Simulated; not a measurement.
# EuGa$_{4}$: geometry relaxation (part 1 of 2)

The run: geometry relaxation of EuGa$_{4}$ (I4/mmm, 5 atoms in the cell). Method and program: DFT PBE+U, scalar-relativistic, plane waves, PAW, Ueff = 6 eV on Eu f, spin-polarised.

The structure derives from an entry of the Crystallography Open Database. Figures and captions count atoms from 1; the log counts them from 0 in places.

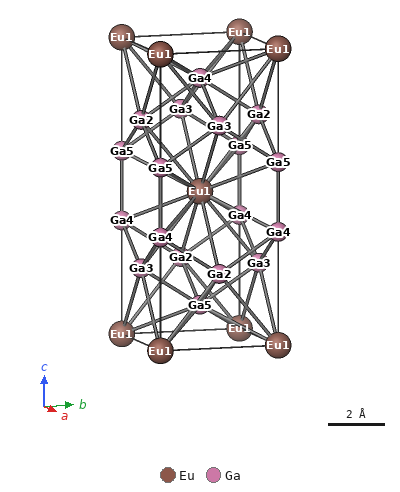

Fig. 1: The starting structure (ball-and-stick view of the cell 2 times as large as that of the calculation, set on its symmetry axes, seen slightly off an axis; atoms are numbered from 1 in the order of the input).

Input:
```yaml
crystal:
  lattice:
    - [-2.2238822907, 2.2238822907, 5.3805278339]
    - [2.2238822907, -2.2238822907, 5.3805278339]
    - [2.2238822907, 2.2238822907, -5.3805278339]
  atoms:
    - { symbol: Eu, position: [0.0, 0.0, 0.0], spin: 7.65 }
    - { symbol: Ga, position: [0.75, 0.25, 0.5] }
    - { symbol: Ga, position: [0.25, 0.75, 0.5] }
    - { symbol: Ga, position: [0.382383162, 0.382383162, 0.0] }
    - { symbol: Ga, position: [0.617616838, 0.617616838, 0.0] }
basis:
  ecutwfc: 420
  ecutrho_ratio: 4
kpoints:
  mp_grid: { grid: [12, 12, 12] }
hamiltonian:
  xc: pbe
  hubbard: { sites: [{ species: Eu, l: f, u_eff: 6.0 }] }
  pseudopotentials: { kind: paw, frozen_core: stored }
scf:
  occupations: { method: gaussian, width: 0.05 }
  lower_state_search: "off"
output:
  forces: true
  stress: true
  eigenvalues: true
  populations: true
magnetization:
  spin_polarized: true
relax:
  f_tol: 0.01
  max_steps: 40
  cell: { stress_tol: 0.1, fix: [volume] }
checkpoint:
  read: start.run
  write: ck
  compress: false
  write_wavefunctions: false
  write_every: 100000
```

Launched with:
```bash
dft run input.yaml --threads 4 --pin off --max-ram 10240MiB --backend cpu --events-out ev --progress --plain --runs-dir out
```

Log:
```
Warning: checkpoint.read: spin seed differs: saved c60cb8d2696a…, current 54cb2d62cb0f…; the loaded state replaces the seed-built initial guess (but the starting_ns of a DFT+U solve that opens without the state's occupation matrices), so the run may converge into the producing seed's basin, or, where the symmetry group that follows from this deck's starting moments and starting_ns does not hold the saved magnetisation, lose that magnetisation at its first build. Where atoms have moved since the state was saved, this difference can also decide whether moments are moved with them. A self-consistent run of this deck without the state starts from its starting moments and, under a DFT+U term, its starting_ns
Eu: projections on atomic orbitals take those of the free atom [Kr 4d10] 4f7 5s2 5p6 5d0 6s2, of charge +0.00 (hamiltonian.pseudopotentials.projection_atoms); the dataset's partial waves leave at most 1.0e-3 of an orbital's norm unspanned inside its sphere
Ga: projections on atomic orbitals take those of the free atom [Ar] 3d10 4s2 4p1, of charge +0.00 (hamiltonian.pseudopotentials.projection_atoms); the dataset's partial waves leave at most 1.1e-6 of an orbital's norm unspanned inside its sphere
Engine: dft, x86_64-unknown-linux-gnu
Pseudopotentials: kind: paw
Pseudopotential: Eu, paw, valence charge 17, recommended cutoff 420 eV (normal), Eu.paw
Pseudopotential: Ga, paw, valence charge 13, recommended cutoff 420 eV (normal), Ga.paw
Functional definition: PBE
  parameter kappa = 0.804
  parameter beta = 0.06672455060314922
  exchange = pbe_x(kappa = kappa, mu = beta*pi^2/3)
  correlation = pbe_c(beta = beta)
Crystal: 5 atoms, lattice volume = 106.441 Å³
Basis set: ecut = 420 eV, 2113 PW (Γ), exchange–correlation on 90×90×90 points (8 copies of the dense FFT grid, shifted against one another)
Bands: 46, of which v1, the nominal top of the filled ones, is band 35 counted from 1 (34 counted from 0)
Symmetry: 16 space group operations
Space group: I4/mmm (ITA 139), of the structure as read, at distance tolerance 4.7e-5 Å
Magnetic group: BNS 139.531 (UNI 1191), of the structure as read, at distance tolerance 4.7e-5 Å
k-points: 163 of 1728
Non-local potential: Eu, projectors of the file, l = 0: 3, l = 1: 2, l = 2: 2, l = 3: 3
Non-local potential: Ga, projectors of the file, l = 0: 2, l = 1: 2, l = 2: 3, l = 3: 1
PAW form: soft (Blöchl's): semilocal exchange-correlation on the pseudo side does not see the compensation charge
PAW one-centre angular grid: Eu, 590 points (default); XC on 64 Gauss nodes
PAW one-centre angular grid: Ga, 590 points (default); XC on 64 Gauss nodes
Initial density: read from a saved state, or passed on in memory by an earlier SCF of this step, an earlier step, the calling program or the single point that the run made first
Starting moments: Σ|m| = 7.65 μB on 1 of 5 sites; this step starts from the density that it was given
Initial wavefunctions: pseudopotential atomic-orbital guess
Functional: x = pbe(κ = 0.804, μ = 0.2195149727645171), c = pbe(β = 0.06672455060314922)
iter 1 solved again at ethr=1.38e-6 eV; its pass at ethr=3.10e-3 eV (dr2=9.53e-4 eV) is discarded
SCF iter   1: F=—  HF=-23900.507247 eV  |F-HF|=—  |Δ(HF+E_count)|=         —  Δρ=3.46e-4 (↑3.46e-4 ↓2.11e-4)  dr2=9.13e-4  dr2_m=1.08e-5  M=7.035 μB ∫|m|=7.206 μB  β_m=0.30  ethr=1.38e-6  ⟨swp⟩=2.8  Hψ=94191  notcnv=0
preconditioner: auto → Kerker (q_TF=auto, 2.538 Å⁻¹)  [metal: Δε(μ)=0.003 eV  Ē_g=16.032 eV  σ=0.050 eV  W_gap=0.03  n_scr=32 (ndim 8)  ℏωp=29.5 eV  f_vac=0.000  D(μ)=1.16/eV (n_scr^D=2)]
spin=Collinear: Kerker preconditioning applied to the charge; magnetization (m = ρ↑ − ρ↓) channel mixes plain (no charge-response kernel on spin).
SCF iter   2: F=—  HF=-23900.507196 eV  |F-HF|=—  |Δ(HF+E_count)|=   5.13e-5  Δρ=2.81e-4 (↑2.81e-4 ↓1.76e-4)  dr2=6.49e-4  dr2_m=6.31e-6  M=7.035 μB ∫|m|=7.206 μB  β_m=0.48  ethr=1.32e-6  ⟨swp⟩=1.0  Hψ=14996  notcnv=0
SCF iter   3: F=—  HF=-23900.507075 eV  |F-HF|=—  |Δ(HF+E_count)|=   1.21e-4  Δρ=7.61e-5 (↑7.61e-5 ↓6.05e-5)  dr2=6.61e-5  dr2_m=2.36e-7  M=7.035 μB ∫|m|=7.205 μB  β_m=0.61  ethr=9.40e-7  ⟨swp⟩=2.0  Hψ=17460  notcnv=0
SCF iter   4: F=—  HF=-23900.507099 eV  |F-HF|=—  |Δ(HF+E_count)|=   2.38e-5  Δρ=3.20e-5 (↑3.20e-5 ↓2.56e-5)  dr2=3.07e-6  dr2_m=1.91e-7  M=7.035 μB ∫|m|=7.205 μB  β_m=0.63  ethr=9.58e-8  ⟨swp⟩=2.3  Hψ=22914  notcnv=0
SCF iter   5: F=—  HF=-23900.507099 eV  |F-HF|=—  |Δ(HF+E_count)|=   4.56e-7  Δρ=1.27e-5 (↑1.27e-5 ↓1.11e-5)  dr2=7.70e-7  dr2_m=2.43e-8  M=7.035 μB ∫|m|=7.205 μB  β_m=0.72  ethr=4.44e-9  ⟨swp⟩=2.1  Hψ=25977  notcnv=0
SCF iter   6: F=—  HF=-23900.507099 eV  |F-HF|=—  |Δ(HF+E_count)|=   6.61e-8  Δρ=4.77e-6 (↑4.77e-6 ↓4.51e-6)  dr2=1.06e-7  dr2_m=2.17e-9  M=7.035 μB ∫|m|=7.205 μB  β_m=0.86  ethr=1.12e-9  ⟨swp⟩=2.0  Hψ=25770  notcnv=0
SCF iter   7: F=-23900.507099 eV  HF=-23900.507099 eV  |F-HF|=2.11e-8  |Δ(HF+E_count)|=   2.76e-8  Δρ=2.48e-6 (↑2.48e-6 ↓2.04e-6)  dr2=1.75e-8  dr2_m=4.48e-10  M=7.035 μB ∫|m|=7.205 μB  ethr=1.45e-10  ⟨swp⟩=6.1  Hψ=58137  notcnv=0
SCF 1 converged in 7 iterations: F = -23900.507099 eV  dr2 = 1.75e-8
  greatest PAW one-centre occupation: 1.000 electrons in one spin orbital (limit 2), on the Eu atom at site 0 (counted from 0), in its partial waves of l = 0
relax step   1: F+E_penalty+E_count = -23900.50709939 eV  Δ(F+E_penalty+E_count) = +0.000e0 eV  max|allowed force component| = 1.054e-1 eV/Å  Δτ_max = 0.0000 Å  P = +0.052 GPa  Ω = 106.441 Å³  fix = [volume]  reactions: volume +0.052 GPa  (7 SCF iters, dr2 threshold 1.00e-7 eV, accepted)
Initial density: handed on by an earlier stage of this run
Initial wavefunctions: those handed on with the density
iter 1 solved again at ethr=1.77e-7 eV; its pass at ethr=3.10e-3 eV (dr2=1.22e-4 eV) is discarded
SCF iter   1: F=—  HF=-23900.507980 eV  |F-HF|=—  |Δ(HF+E_count)|=         —  Δρ=2.03e-4 (↑2.03e-4 ↓1.94e-4)  dr2=1.23e-4  dr2_m=6.11e-7  M=7.034 μB ∫|m|=7.205 μB  β_m=0.30  ethr=1.77e-7  ⟨swp⟩=2.4  Hψ=69083  notcnv=0
preconditioner: auto → Kerker (q_TF=auto, 2.538 Å⁻¹)  [metal: Δε(μ)=0.027 eV  Ē_g=16.029 eV  σ=0.050 eV  W_gap=0.28  n_scr=32 (ndim 8)  ℏωp=29.5 eV  f_vac=0.000  D(μ)=1.11/eV (n_scr^D=2)]
spin=Collinear: Kerker preconditioning applied to the charge; magnetization (m = ρ↑ − ρ↓) channel mixes plain (no charge-response kernel on spin).
SCF iter   2: F=—  HF=-23900.507974 eV  |F-HF|=—  |Δ(HF+E_count)|=   5.50e-6  Δρ=1.48e-4 (↑1.48e-4 ↓1.41e-4)  dr2=7.94e-5  dr2_m=3.29e-7  M=7.034 μB ∫|m|=7.205 μB  β_m=0.65  ethr=1.77e-7  ⟨swp⟩=1.0  Hψ=14996  notcnv=0
SCF iter   3: F=—  HF=-23900.507964 eV  |F-HF|=—  |Δ(HF+E_count)|=   1.05e-5  Δρ=2.50e-5 (↑2.50e-5 ↓2.47e-5)  dr2=3.74e-6  dr2_m=7.13e-9  M=7.034 μB ∫|m|=7.205 μB  β_m=0.82  ethr=1.15e-7  ⟨swp⟩=2.5  Hψ=21614  notcnv=0
SCF iter   4: F=—  HF=-23900.507963 eV  |F-HF|=—  |Δ(HF+E_count)|=   4.65e-7  Δρ=1.15e-5 (↑1.15e-5 ↓1.01e-5)  dr2=4.81e-7  dr2_m=1.07e-8  M=7.034 μB ∫|m|=7.204 μB  β_m=0.67  ethr=7.25e-10  ⟨swp⟩=4.8  Hψ=71992  notcnv=0
SCF iter   5: F=-23900.507963 eV  HF=-23900.507963 eV  |F-HF|=2.63e-8  |Δ(HF+E_count)|=   4.70e-7  Δρ=3.51e-6 (↑3.51e-6 ↓3.33e-6)  dr2=8.33e-8  dr2_m=8.64e-10  M=7.034 μB ∫|m|=7.204 μB  ethr=6.97e-10  ⟨swp⟩=6.4  Hψ=64945  notcnv=0
SCF 2 converged in 5 iterations: F = -23900.507963 eV  dr2 = 8.33e-8
relax step   2: F+E_penalty+E_count = -23900.50796286 eV  Δ(F+E_penalty+E_count) = -8.635e-4 eV  max|allowed force component| = 1.850e-2 eV/Å  Δτ_max = 0.0071 Å  P = +0.024 GPa  Ω = 106.441 Å³  energy of the carried Pulay correction = -7.341e-18 eV  fix = [volume]  reactions: volume +0.024 GPa  (5 SCF iters, dr2 threshold 5.00e-7 eV, accepted)
iter 1 solved again at ethr=1.01e-8 eV; its pass at ethr=3.10e-3 eV (dr2=6.96e-6 eV) is discarded
SCF iter   1: F=—  HF=-23900.507999 eV  |F-HF|=—  |Δ(HF+E_count)|=         —  Δρ=8.70e-5 (↑8.70e-5 ↓7.60e-5)  dr2=7.53e-6  dr2_m=5.22e-6  M=7.034 μB ∫|m|=7.204 μB  β_m=0.30  ethr=1.01e-8  ⟨swp⟩=2.7  Hψ=78706  notcnv=0
preconditioner: auto → Kerker (q_TF=auto, 2.538 Å⁻¹)  [metal: Δε(μ)=0.004 eV  Ē_g=16.030 eV  σ=0.050 eV  W_gap=0.04  n_scr=32 (ndim 8)  ℏωp=29.5 eV  f_vac=0.000  D(μ)=1.12/eV (n_scr^D=2)]
spin=Collinear: Kerker preconditioning applied to the charge; magnetization (m = ρ↑ − ρ↓) channel mixes plain (no charge-response kernel on spin).
SCF iter   2: F=—  HF=-23900.508000 eV  |F-HF|=—  |Δ(HF+E_count)|=   1.29e-6  Δρ=6.29e-5 (↑6.29e-5 ↓5.53e-5)  dr2=4.93e-6  dr2_m=2.72e-6  M=7.034 μB ∫|m|=7.204 μB  β_m=0.65  ethr=1.01e-8  ⟨swp⟩=1.0  Hψ=14996  notcnv=0
SCF iter   3: F=—  HF=-23900.508001 eV  |F-HF|=—  |Δ(HF+E_count)|=   1.16e-6  Δρ=6.45e-6 (↑6.45e-6 ↓5.65e-6)  dr2=3.42e-7  dr2_m=3.44e-9  M=7.034 μB ∫|m|=7.204 μB  β_m=0.69  ethr=7.15e-9  ⟨swp⟩=2.0  Hψ=26222  notcnv=0
SCF iter   4: F=—  HF=-23900.508001 eV  |F-HF|=—  |Δ(HF+E_count)|=   5.96e-8  Δρ=3.97e-6 (↑3.97e-6 ↓3.04e-6)  dr2=8.90e-8  dr2_m=4.15e-9  M=7.034 μB ∫|m|=7.204 μB  β_m=0.68  ethr=4.95e-10  ⟨swp⟩=2.0  Hψ=24794  notcnv=0
SCF iter   5: F=-23900.508001 eV  HF=-23900.508001 eV  |F-HF|=2.80e-9  |Δ(HF+E_count)|=   2.98e-8  Δρ=1.16e-6 (↑1.00e-6 ↓1.16e-6)  dr2=6.58e-9  dr2_m=5.17e-10  M=7.034 μB ∫|m|=7.204 μB  ethr=3.10e-11  ⟨swp⟩=3.6  Hψ=64177  notcnv=0
SCF 3 converged in 5 iterations: F = -23900.508001 eV  dr2 = 6.58e-9
relax step   3: F+E_penalty+E_count = -23900.50800112 eV  Δ(F+E_penalty+E_count) = -3.826e-5 eV  max|allowed force component| = 4.500e-4 eV/Å  Δτ_max = 0.0012 Å  P = +0.023 GPa  Ω = 106.441 Å³  energy of the carried Pulay correction = +7.341e-17 eV  fix = [volume]  reactions: volume +0.023 GPa  (5 SCF iters, dr2 threshold 2.14e-8 eV, accepted)
Initial wavefunctions: pseudopotential atomic-orbital guess (no wavefunctions were taken with the density)
iter 1 solved again at ethr=9.22e-9 eV; its pass at ethr=3.10e-3 eV (dr2=6.36e-6 eV) is discarded
SCF iter   1: F=—  HF=-23900.508005 eV  |F-HF|=—  |Δ(HF+E_count)|=         —  Δρ=1.31e-6 (↑1.05e-6 ↓1.31e-6)  dr2=6.72e-9  dr2_m=7.35e-10  M=7.034 μB ∫|m|=7.204 μB  β_m=0.30  ethr=9.22e-9  ⟨swp⟩=4.5  Hψ=113193  notcnv=0
spin=Collinear: Kerker preconditioning applied to the charge; magnetization (m = ρ↑ − ρ↓) channel mixes plain (no charge-response kernel on spin).
SCF iter   2: F=—  HF=-23900.508005 eV  |F-HF|=—  |Δ(HF+E_count)|=   1.26e-7  Δρ=1.01e-6 (↑7.62e-7 ↓1.01e-6)  dr2=4.80e-9  dr2_m=3.74e-10  M=7.034 μB ∫|m|=7.204 μB  β_m=0.65  ethr=9.74e-12  ⟨swp⟩=2.7  Hψ=30468  notcnv=0
SCF iter   3: F=—  HF=-23900.508005 eV  |F-HF|=—  |Δ(HF+E_count)|=  4.37e-11  Δρ=3.86e-7 (↑3.86e-7 ↓3.20e-7)  dr2=1.18e-9  dr2_m=1.79e-11  M=7.034 μB ∫|m|=7.204 μB  β_m=0.62  ethr=6.96e-12  ⟨swp⟩=1.6  Hψ=19935  notcnv=0
SCF iter   4: F=-23900.508005 eV  HF=-23900.508005 eV  |F-HF|=9.09e-11  |Δ(HF+E_count)|=  2.22e-10  Δρ=1.66e-7 (↑1.48e-7 ↓1.66e-7)  dr2=1.82e-10  dr2_m=1.04e-11  M=7.034 μB ∫|m|=7.204 μB  ethr=1.00e-12  ⟨swp⟩=5.1  Hψ=67767  notcnv=0
SCF 4 converged in 4 iterations: F = -23900.508005 eV  dr2 = 1.82e-10
relax step   4: F+E_penalty+E_count = -23900.50800505 eV  Δ(F+E_penalty+E_count) = -3.934e-6 eV  max|allowed force component| = 4.759e-4 eV/Å  Δτ_max = 0.0000 Å  P = +0.023 GPa  Ω = 106.441 Å³  fix = [volume]  reactions: volume +0.023 GPa  stress off target by 6.45e-3 GPa on what of the cell is left free  SCF on the basis re-selected at this cell (its energy is not comparable with the rows above)  (4 SCF iters)
```

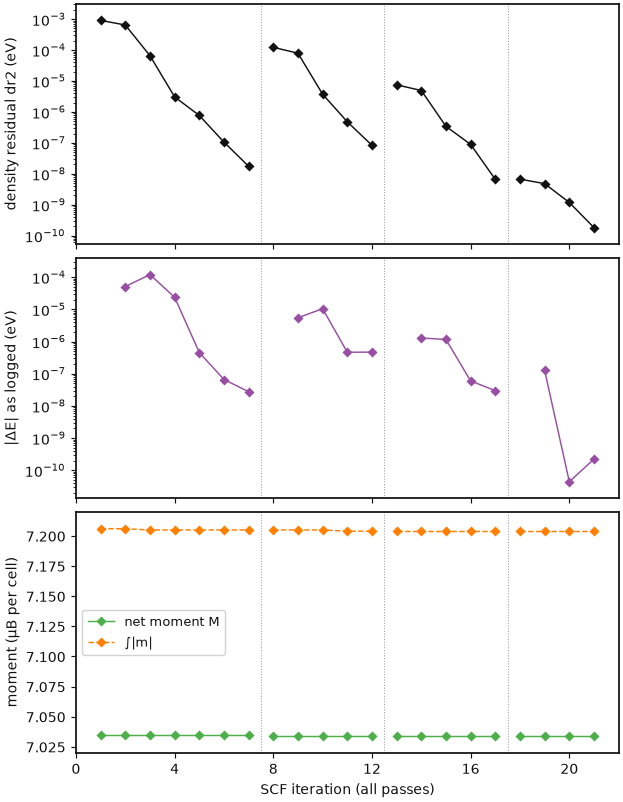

Fig. 2: Convergence of the self-consistent field: density residual dr2, size of the energy change and magnetic moment against the SCF iteration. The dotted lines part the SCF passes of the relaxation: geometry steps, rejected trials and re-solves on a re-selected basis. The passes take 7, 5, 5 and 4 iterations. The net moment stays at 7.0 μB per cell.

The PBE+U fixed-volume relaxation behind this (5 atoms in its input) needed 4.3 min on 4 threads of AMD EPYC (Zen 3), with a peak memory of 2 GiB. The host was shared, so the time is rough. The program was a development build.
